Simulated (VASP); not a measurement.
# MnCO3 (Rhodochrosite): cell size against the level of theory

Which functional gives the lattice of MnCO3 (Rhodochrosite) as experiment finds it, and is a dearer one worth its cost? The levels: LDA, PBEsol, r2SCAN, r2SCAN + rVV10, r2SCAN + D4, PBEsol + D3(BJ), optB86b-vdW and vdW-DF-cx. The start is a cell from a database of measured crystal structures.

Program: VASP 6.6.1. Level of theory: LDA, spin-polarised from a ferromagnetic start; plane waves and PAW (Mn_pv, C, O), in the first sound run; inputs show where later runs differ. Results are calculated unless marked as measured.

## Step 1: Starting point

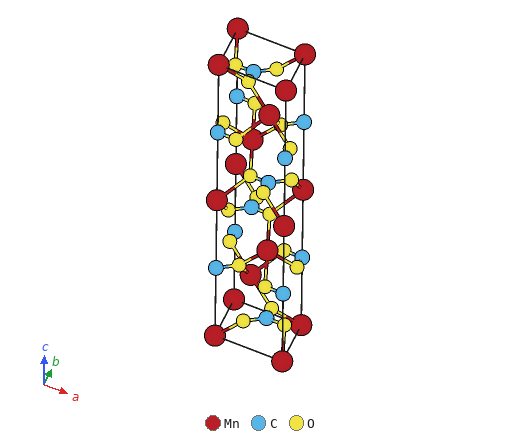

The cell as given, slightly off an axis (manganese red, carbon blue, oxygen yellow). This picture shows the conventional cell, with its axes. Bonds to atoms that aren't drawn are left out. Some periodic images of atoms are drawn too.

As a file:

```cif
data_structure
_symmetry_space_group_name_H-M 'R-3c:H'
_symmetry_Int_Tables_number 167
_cell_length_a 4.7730
_cell_length_b 4.7730
_cell_length_c 15.6420
_cell_angle_alpha 90.000
_cell_angle_beta 90.000
_cell_angle_gamma 120.000
_cell_volume 308.61
loop_
_atom_site_label
_atom_site_type_symbol
_atom_site_symmetry_multiplicity
_atom_site_Wyckoff_symbol
_atom_site_fract_x
_atom_site_fract_y
_atom_site_fract_z
_atom_site_occupancy
Mn1 Mn 6 b 0.00000 0.00000 0.50000 1
C1 C 6 a 0.33333 0.66667 0.41667 1
O1 O 18 e 0.60283 0.66667 0.41667 1
```

## Step 2: Relaxation with LDA

Properties are meant for the cell that this level of theory prefers, so cell and atoms are relaxed first (ISIF = 3) until forces and stress are small; EDIFFG sets the threshold. LDA, the lowest rung, knows the local density alone.

The input, INCAR:

```
SYSTEM = MnCO3
PREC = Accurate
ENCUT = 560
EDIFF = 1E-06
NELM = 100
ISMEAR = -1
SIGMA = 0.05
LREAL = .FALSE.
ALGO = Normal
GGA = CA
NBANDS = 55
ISPIN = 2
MAGMOM = 4 4 0 0 0 0 0 0 0 0
LASPH = .TRUE.
LMAXMIX = 4
LORBIT = 11
LWAVE = .FALSE.
LCHARG = .FALSE.
KPAR = 8
IBRION = 2
NSW = 60
ISIF = 3
EDIFFG = -0.01
```

The input, POSCAR:

```
MnCO3
1.0
    2.3865000000      4.1335392522      0.0000000000
   -2.3865000000      4.1335392522      0.0000000000
    0.0000000000     -2.7556928348      5.2140000000
Mn C O
2 2 6
Direct
    0.0000000000      0.0000000000      0.0000000000
    0.5000000000      0.5000000000      0.5000000000
    0.2500000000      0.2500000000      0.7500000000
    0.7500000000      0.7500000000      0.2500000000
    0.5195000000      0.9805000000      0.7500000000
    0.2500000000      0.5195000000      0.7500000000
    0.9805000000      0.2500000000      0.7500000000
    0.4805000000      0.0195000000      0.2500000000
    0.7500000000      0.4805000000      0.2500000000
    0.0195000000      0.7500000000      0.2500000000
```

The input, KPOINTS:

```
Automatic mesh
0
Gamma
6 6 6
0 0 0
```

PAW data sets: Mn_pv, C and O (PBE family, release 64).

Run with:

```
$ mpirun -np 8 vasp_std
```

Output:

```text
[banner, memory and clock lines left out]
running    8 mpi-ranks, on    1 nodes
 distrk:  each k-point on    1 cores,    8 groups
 distr:  one band on    1 cores,    1 groups

 POSCAR found type information on POSCAR MnC O
 POSCAR found :  3 types and      10 ions
|                                                                             |
|           W    W    AA    RRRRR   N    N  II  N    N   GGGG   !!!           |
|           W    W   A  A   R    R  NN   N  II  NN   N  G    G  !!!           |
|           W    W  A    A  R    R  N N  N  II  N N  N  G       !!!           |
|           W WW W  AAAAAA  RRRRR   N  N N  II  N  N N  G  GGG   !            |
|           WW  WW  A    A  R   R   N   NN  II  N   NN  G    G                |
|           W    W  A    A  R    R  N    N  II  N    N   GGGG   !!!           |
|                                                                             |
|     For optimal performance we recommend to set                             |
|       NCORE = 2 up to number-of-cores-per-socket                            |
|     NCORE specifies how many cores store one orbital (NPAR=cpu/NCORE).      |
|     This setting can greatly improve the performance of VASP for DFT.       |
|     The default, NCORE=1 might be grossly inefficient on modern             |
|     multi-core architectures or massively parallel machines. Do your        |
|     Unfortunately you need to use the default for GW and RPA                |
|     calculations (for HF NCORE is supported but not extensively tested      |
|     yet).                                                                   |
|                                                                             |

|                                                                             |
|               ----> ADVICE to this user running VASP <----                  |
|                                                                             |
|     You enforced a specific xc type in the INCAR file but a different       |
|     [... a line on the potential file left out ...]
|     I HOPE YOU KNOW WHAT YOU ARE DOING!                                     |
|                                                                             |

 LDA part: xc-table for (Slater(with rela. corr.)+CA(PZ))
 , standard interpolation
 POSCAR, INCAR and KPOINTS ok, starting setup
 FFT: planning ... GRIDC
 FFT: planning ... GRID_SOFT
 FFT: planning ... GRID
 WAVECAR not read
 entering main loop
       N       E                     dE             d eps       ncg     rms          rms(c)
DAV:   1     0.801332830191E+03    0.80133E+03   -0.37891E+04  7192   0.147E+03
DAV:   2    -0.120625948566E+02   -0.81340E+03   -0.75253E+03  7131   0.426E+02
DAV:   3    -0.935500269080E+02   -0.81487E+02   -0.79060E+02  8146   0.147E+02
DAV:   4    -0.954811882992E+02   -0.19312E+01   -0.19018E+01  8312   0.231E+01
DAV:   5    -0.955138046360E+02   -0.32616E-01   -0.32560E-01  9071   0.291E+00    0.230E+01
DAV:   6    -0.885076720250E+02    0.70061E+01   -0.32192E+01  9545   0.395E+01    0.254E+01
DAV:   7    -0.878151893349E+02    0.69248E+00   -0.51909E+00  8026   0.211E+01    0.140E+01
DAV:   8    -0.877261306457E+02    0.89059E-01   -0.53856E-01  8824   0.429E+00    0.757E+00
DAV:   9    -0.876472090777E+02    0.78922E-01   -0.12196E-01  8511   0.211E+00    0.976E-01
DAV:  10    -0.876518856760E+02   -0.46766E-02   -0.23049E-02  8641   0.107E+00    0.391E-01
DAV:  11    -0.876521724373E+02   -0.28676E-03   -0.14148E-03  8276   0.230E-01    0.112E-01
DAV:  12    -0.876521999513E+02   -0.27514E-04   -0.97181E-05  9050   0.627E-02    0.455E-02
DAV:  13    -0.876522088717E+02   -0.89204E-05   -0.22592E-05  8132   0.236E-02    0.225E-02
DAV:  14    -0.876522100143E+02   -0.11426E-05   -0.24170E-06  6898   0.101E-02    0.697E-03
DAV:  15    -0.876522103454E+02   -0.33116E-06   -0.82124E-07  5101   0.431E-03
   1 F= -.87652210E+02 E0= -.87652210E+02  d E =-.876522E+02  mag=    10.0000
 curvature:   0.00 expect dE= 0.000E+00 dE for cont linesearch  0.000E+00
 trial: gam= 0.00000 g(F)=  0.685E-01 g(S)=  0.176E+00 ort = 0.000E+00 (trialstep = 0.100E+01)
 search vector abs. value=  0.244E+00
 bond charge predicted
       N       E                     dE             d eps       ncg     rms          rms(c)
DAV:   1    -0.895928182527E+02   -0.19406E+01   -0.49318E+01  7670   0.434E+01    0.114E+01
DAV:   2    -0.878751180135E+02    0.17177E+01   -0.48411E+00  8255   0.141E+01    0.822E+00
DAV:   3    -0.878472972519E+02    0.27821E-01   -0.28501E-01  8440   0.302E+00    0.280E+00
DAV:   4    -0.878087481247E+02    0.38549E-01   -0.56596E-02  8673   0.111E+00    0.140E+00
DAV:   5    -0.878004292416E+02    0.83189E-02   -0.89206E-03  8506   0.611E-01    0.495E-01
DAV:   6    -0.877993919594E+02    0.10373E-02   -0.11754E-03  8038   0.213E-01    0.179E-01
DAV:   7    -0.877994400210E+02   -0.48062E-04   -0.45013E-04  8151   0.127E-01    0.621E-02
DAV:   8    -0.877994412815E+02   -0.12605E-05   -0.16788E-05  8519   0.312E-02    0.224E-02
DAV:   9    -0.877994426457E+02   -0.13642E-05   -0.38760E-06  8276   0.964E-03    0.867E-03
DAV:  10    -0.877994428231E+02   -0.17740E-06   -0.43380E-07  4798   0.470E-03
   2 F= -.87799443E+02 E0= -.87799441E+02  d E =-.147232E+00  mag=    10.0000
[... from here on, the cycles between the ionic steps are left out ...]
   3 F= -.87804048E+02 E0= -.87804045E+02  d E =-.151838E+00  mag=    10.0000
   4 F= -.87760253E+02 E0= -.87760249E+02  d E =0.437952E-01  mag=    10.0000
   5 F= -.87808047E+02 E0= -.87808044E+02  d E =-.399907E-02  mag=    10.0000
   6 F= -.87809879E+02 E0= -.87809876E+02  d E =-.183202E-02  mag=    10.0000
   7 F= -.87812914E+02 E0= -.87812911E+02  d E =-.486650E-02  mag=    10.0000
   8 F= -.87813122E+02 E0= -.87813119E+02  d E =-.507479E-02  mag=    10.0000
   9 F= -.87813132E+02 E0= -.87813129E+02  d E =-.103536E-04  mag=    10.0000
  10 F= -.87813197E+02 E0= -.87813194E+02  d E =-.755160E-04  mag=    10.0000
  11 F= -.87813198E+02 E0= -.87813194E+02  d E =-.756057E-04  mag=    10.0000
  12 F= -.87812911E+02 E0= -.87812907E+02  d E =0.286518E-03  mag=    10.0000
 trial-energy change:    0.000287  1 .order    0.000268   -0.000175    0.000711
 step:   0.2596(harm=  0.2866)  dis= 0.00007  next Energy=   -87.813213 (dE=-0.155E-04)
 bond charge predicted
       N       E                     dE             d eps       ncg     rms          rms(c)
DAV:   1    -0.878154563129E+02   -0.25453E-02   -0.44957E-02  8355   0.148E+00    0.426E-01
DAV:   2    -0.878132804508E+02    0.21759E-02   -0.50717E-03  8371   0.545E-01    0.356E-01
DAV:   3    -0.878132773000E+02    0.31508E-05   -0.37663E-04  8210   0.100E-01    0.100E-01
DAV:   4    -0.878132261062E+02    0.51194E-04   -0.39173E-05  8868   0.316E-02    0.559E-02
DAV:   5    -0.878132111486E+02    0.14958E-04   -0.11757E-05  8802   0.202E-02    0.156E-02
DAV:   6    -0.878132104951E+02    0.65350E-06   -0.14799E-06  6406   0.809E-03
  13 F= -.87813210E+02 E0= -.87813207E+02  d E =-.129828E-04  mag=    10.0000
 curvature:  -0.23 expect dE=-0.120E-05 dE for cont linesearch -0.110E-05
 trial: gam=-0.14281 g(F)=  0.322E-06 g(S)=  0.493E-05 ort = 0.305E-04 (trialstep = 0.121E+01)
 search vector abs. value=  0.461E-06
 reached required accuracy - stopping structural energy minimisation
```

Run time: 4.2 min. Hardware: 8 MPI ranks of Intel Xeon 6975P-C (Granite Rapids), shared host; peak memory 3.6 GiB; 34 min of CPU time.

The logs omit lines about the potential files and the build; timing stands in the text.

OUTCAR, selected parts (step 2):

```text
ion  position               nearest neighbor table
   1  0.000  0.000  0.000-   7 2.19  10 2.19   8 2.19   5 2.19   9 2.19   6 2.19
   2  0.500  0.500  0.500-   6 2.19   9 2.19   8 2.19   5 2.19   7 2.19  10 2.19
   3  0.250  0.250  0.750-   6 1.29   7 1.29   5 1.29
   4  0.750  0.750  0.250-   9 1.29  10 1.29   8 1.29
   5  0.520  0.980  0.750-   3 1.29   2 2.19   1 2.19
   6  0.250  0.520  0.750-   3 1.29   2 2.19   1 2.19
   7  0.980  0.250  0.750-   3 1.29   1 2.19   2 2.19
   8  0.480  0.020  0.250-   4 1.29   2 2.19   1 2.19
   9  0.750  0.480  0.250-   4 1.29   2 2.19   1 2.19
  10  0.020  0.750  0.250-   4 1.29   1 2.19   2 2.19

  LATTYP: Found a trigonal (rhomboedric) cell.
 ALAT       =     5.8974264726
 COS(alpha) =     0.6724875580

 Subroutine GETGRP returns: Found 12 space group operations
 (whereof  6 operations were pure point group operations)

The static configuration has the point symmetry S_6 .
 The point group associated with its full space group is D_3d.

 Found     32 irreducible k-points:

   k-points           NKPTS =     32   k-points in BZ     NKDIM =     32   number of bands    NBANDS=     55

   dimension x,y,z NGX =    40 NGY =   40 NGZ =   48
   dimension x,y,z NGXF=    80 NGYF=   80 NGZF=   96

   ENCUT  =  560.0 eV  41.16 Ry    6.42 a.u.   9.21  9.21 11.38*2*pi/ulx,y,z

   NELECT =      70.0000    total number of electrons

 k-points in reciprocal lattice and weights: Automatic mesh
   0.00000000  0.00000000  0.00000000       0.005
   0.16666667  0.00000000  0.00000000       0.028
   0.33333333 -0.00000000  0.00000000       0.028
   0.50000000 -0.00000000  0.00000000       0.014
   0.16666667  0.16666667  0.00000000       0.028
   0.33333333  0.16666667  0.00000000       0.056
   0.50000000  0.16666667  0.00000000       0.056
  -0.33333333  0.16666667 -0.00000000       0.056
  -0.16666667  0.16666667  0.00000000       0.028
[...]
0.33333333  0.16666667  0.33333333       0.028
   0.00000000  0.00000000  0.50000000       0.005

 average (electrostatic) potential at core
       1 -68.4930       2 -68.4930       3 -53.5977       4 -53.5977       5 -71.3991
       6 -71.3991       7 -71.3991       8 -71.3991       9 -71.3991      10 -71.3991

 E-fermi :   5.8775

 spin component 1
 k-point     1 :       0.0000    0.0000    0.0000
  band No.  band energies     occupation
    ...
     36       3.5384      1.00000
     37       4.4515      1.00000
     38       4.4515      1.00000
     39       5.4381      0.99985
     40       5.4381      0.99985
     41       7.7484      0.00000
     42       8.1237      0.00000
     43       8.3153      0.00000
     44      12.4449      0.00000
     45      14.5781      0.00000
    ...

 k-point     2 :       0.1667    0.0000    0.0000
  band No.  band energies     occupation
    ...
     36       3.5760      1.00000
     37       4.4483      1.00000
     38       4.4874      1.00000
     39       5.3272      0.99998
     40       5.3338      0.99998
     41       7.9744      0.00000
     42       8.2764      0.00000
     43       8.6572      0.00000
     44      12.8143      0.00000
     45      13.7014      0.00000
    ...

 k-point     3 :       0.3333   -0.0000    0.0000
  band No.  band energies     occupation
    ...
     36       3.5488      1.00000
     37       4.5800      1.00000
     38       4.6539      1.00000
     39       5.1097      1.00000
     40       5.1529      1.00000
     41       8.2709      0.00000
     42       8.3155      0.00000
     43       9.7777      0.00000
     44      12.3615      0.00000
     45      13.0841      0.00000
    ...

 k-point     4 :       0.5000   -0.0000    0.0000
  band No.  band energies     occupation
    ...
     36       3.5397      1.00000
     37       4.8224      1.00000
     38       4.8224      1.00000
     39       4.9275      1.00000
     40       4.9275      1.00000
     41       8.3674      0.00000
     42       8.3674      0.00000
     43      11.0224      0.00000
     44      11.0224      0.00000
     45      12.9714      0.00000
    ...

 k-point     5 :       0.1667    0.1667    0.0000
  band No.  band energies     occupation
    ...
     36       3.6071      1.00000
     37       4.4539      1.00000
     38       4.4920      1.00000
     39       5.2529      1.00000
     40       5.3472      0.99998
     41       7.9517      0.00000
     42       8.2652      0.00000
     43       8.7964      0.00000
     44      12.7213      0.00000
     45      13.6561      0.00000
    ...

 k-point     6 :       0.3333    0.1667    0.0000
  band No.  band energies     occupation
    ...
     36       3.5985      1.00000
     37       4.4636      1.00000
     38       4.6657      1.00000
     39       5.0301      1.00000
     40       5.2653      1.00000
     41       8.2274      0.00000
     42       8.3273      0.00000
     43       9.6304      0.00000
     44      12.7321      0.00000
     45      12.9801      0.00000
    ...

  Total       -0.0198942     -0.0198942     -0.0151738      0.0000000      0.0000000      0.0000000
  in kB       -0.3311459     -0.3311459     -0.2525735      0.0000000      0.0000000      0.0000000
  external PRESSURE =      -0.3049551 kB  Pullay stress =       0.0000000 kB

  energy-cutoff  :      560.00
  volume of cell :       96.25
      direct lattice vectors                 reciprocal lattice vectors
     2.356281933  4.081200026  0.000000000     0.212198716  0.122512986  0.066605025
    -2.356281933  4.081200026  0.000000000    -0.212198716  0.122512986  0.066605025
     0.000000000 -2.720800017  5.004627383     0.000000000 -0.000000000  0.199815076

 POSITION                                       TOTAL-FORCE (eV/Angst)
 -----------------------------------------------------------------------------------
      0.00000      0.00000      0.00000        -0.000000     -0.000000     -0.000000
      0.00000      2.72080      2.50231        -0.000000     -0.000000     -0.000000
      0.00000      0.00000      3.75347        -0.000000     -0.000000     -0.000000
      0.00000      5.44160      1.25116        -0.000000     -0.000000      0.000000
     -1.06757      4.08120      3.75347        -0.001055     -0.000000     -0.000000
     -0.64436      1.11606      3.75347         0.000527     -0.000913     -0.000000
      1.71192      2.96514      3.75347         0.000527      0.000913      0.000000
      1.06757      1.36040      1.25116         0.001055     -0.000000      0.000000
      0.64436      4.32554      1.25116        -0.000527      0.000913      0.000000
     -1.71192      2.47646      1.25116        -0.000527     -0.000913     -0.000000
 -----------------------------------------------------------------------------------
    total drift:                                0.000000      0.000000     -0.000000

  FREE ENERGIE OF THE ION-ELECTRON SYSTEM (eV)
  ---------------------------------------------------
  free  energy   TOTEN  =       -87.8132104951 eV

  energy  without entropy=      -87.8132038447  energy(sigma->0) =      -87.81320717

 reached required accuracy - stopping structural energy minimisation

 total charge
# of ion       s       p       d       tot
------------------------------------------
    1        0.204   6.197   4.974  11.374
    2        0.204   6.197   4.974  11.374
    3        0.834   1.723   0.000   2.557
    4        0.834   1.723   0.000   2.557
    5        1.548   3.592   0.000   5.140
    6        1.548   3.592   0.000   5.140
    7        1.548   3.592   0.000   5.140
    8        1.548   3.592   0.000   5.140
    9        1.548   3.592   0.000   5.140
   10        1.548   3.592   0.000   5.140
--------------------------------------------------
tot         11.363  37.393   9.948  58.703

 magnetization (x)
# of ion       s       p       d       tot
------------------------------------------
    1        0.018   0.019   4.407   4.444
    2        0.018   0.019   4.407   4.444
    3        0.005   0.041   0.000   0.046
    4        0.005   0.041   0.000   0.046
    5        0.010   0.062   0.000   0.073
    6        0.010   0.062   0.000   0.073
    7        0.010   0.062   0.000   0.073
    8        0.010   0.062   0.000   0.073
    9        0.010   0.062   0.000   0.073
   10        0.010   0.062   0.000   0.073
--------------------------------------------------
tot          0.110   0.492   8.815   9.417

[... 6 further parts left out ...]
```

The magnetic state follows from one typed start and may not be the lowest. The gap is read on the k-mesh alone, so it is an upper bound where the band edges lie off the mesh. Direct gaps are counted within one spin. The valence top and the conduction bottom belong to opposite spins. The PAW data sets were made with PBE, though LDA sets exist; this is a small mismatch. The run keeps the 12 symmetry operations of its start, so it cannot find a distortion of lower symmetry.

Relaxation path:

| step | energy less that of the first step (eV) | largest force (eV/Å) | pressure (GPa) | volume (Å³) |
| --- | --- | --- | --- | --- |
| 1 | 0.0000 | 0.4863 | -5.28 | 102.87 |
| 2 | -0.1472 | 0.1540 | -2.19 | 97.91 |
| 3 | -0.1518 | 0.2836 | -1.39 | 96.93 |
| 4 | -0.1080 | 0.9383 | 5.46 | 95.03 |
| 5 | -0.1558 | 0.0234 | 0.09 | 96.49 |
| 6 | -0.1577 | 0.0155 | 0.02 | 96.48 |
| 7 | -0.1607 | 0.0091 | -0.10 | 96.42 |
| 8 | -0.1609 | 0.0171 | -0.14 | 96.40 |
| 9 | -0.1609 | 0.0388 | -0.09 | 96.21 |
| 10 | -0.1610 | 0.0105 | -0.12 | 96.31 |
| 11 | -0.1610 | 0.0133 | -0.11 | 96.29 |
| 12 | -0.1607 | 0.0578 | 0.44 | 96.07 |
| 13 | -0.1610 | 0.0011 | -0.03 | 96.25 |

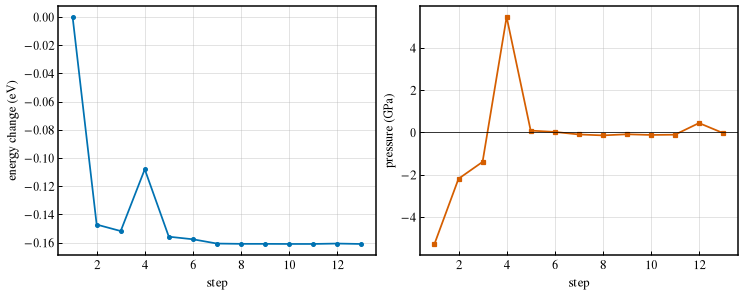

Energy and pressure along the relaxation.

| conventional cell, symmetrised | before | after | change |
| --- | --- | --- | --- |
| a (Å) | 4.773 | 4.713 | -1.3 % |
| b (Å) | 4.773 | 4.713 | -1.3 % |
| c (Å) | 15.642 | 15.014 | -4.0 % |
| volume (Å³/atom) | 10.29 | 9.63 | -6.4 % |

The atoms that moved most (Å, as changes of fractional coordinates times the final cell):

| atom | dx | dy | dz | length |
| --- | --- | --- | --- | --- |
| O7 | -0.009 | -0.016 | 0.000 | 0.019 |
| O6 | -0.009 | 0.016 | 0.000 | 0.019 |
| O10 | 0.009 | 0.016 | 0.000 | 0.019 |
| O9 | 0.009 | -0.016 | 0.000 | 0.019 |
| O5 | 0.019 | 0.000 | 0.000 | 0.019 |
| O8 | -0.019 | 0.000 | 0.000 | 0.019 |

The relaxed structure:

```
Mn C O
1.0
     2.35628    4.08120    0.00000
    -2.35628    4.08120    0.00000
     0.00000   -2.72080    5.00463
Mn C O
2 2 6
Cartesian
  0.0000 0.0000 0.0000
  0.0000 2.7208 2.5023
  0.0000 0.0000 3.7535
  0.0000 5.4416 1.2512
  -1.0676 4.0812 3.7535
  -0.6444 1.1161 3.7535
  1.7119 2.9651 3.7535
  1.0676 1.3604 1.2512
  0.6444 4.3255 1.2512
  -1.7119 2.4765 1.2512
```

Numbers from this step:

```
electrons                                         : 70
bands                                             : 55
irreducible k-points                              : 32
symmetry operations                               : 12
free energy (TOTEN)                               : -87.8132 eV
Fermi energy                                      : 5.878 eV
pressure                                          : -0.03050 GPa
moment of the cell, from the last line of the log : 10 μB
metallic                                          : no
valence top at k                                  : 0, 0, 0
conduction bottom at k                            : 0.5, 0.5, 0
least direct gap on the k-mesh, within one spin   : 2.151 eV
SCF cycles over all ionic steps                   : 97
gap on the k-mesh                                 : 0.9012 eV
```

[end of part 1 of 4]

[Lines on the potential files, build, host, timing and source positions are cut from VASP's logs without a mark.]

[Logs are printed without paths, hosts, clocks, repeated set-up lines and the standing remarks that a program may print on its own settings, such as how far it seeks lower states.]

[Hosts, paths, dates, database ids (printed as entryN), source tags and the programs' standing remarks are cut or masked in the printed files.]

[A measured line is paired with the nearest computed mode of its activity, which favours agreement.]

[In band tables of VASP the shares of atoms and orbitals are scaled to a sum of 1 inside the atoms' spheres.]
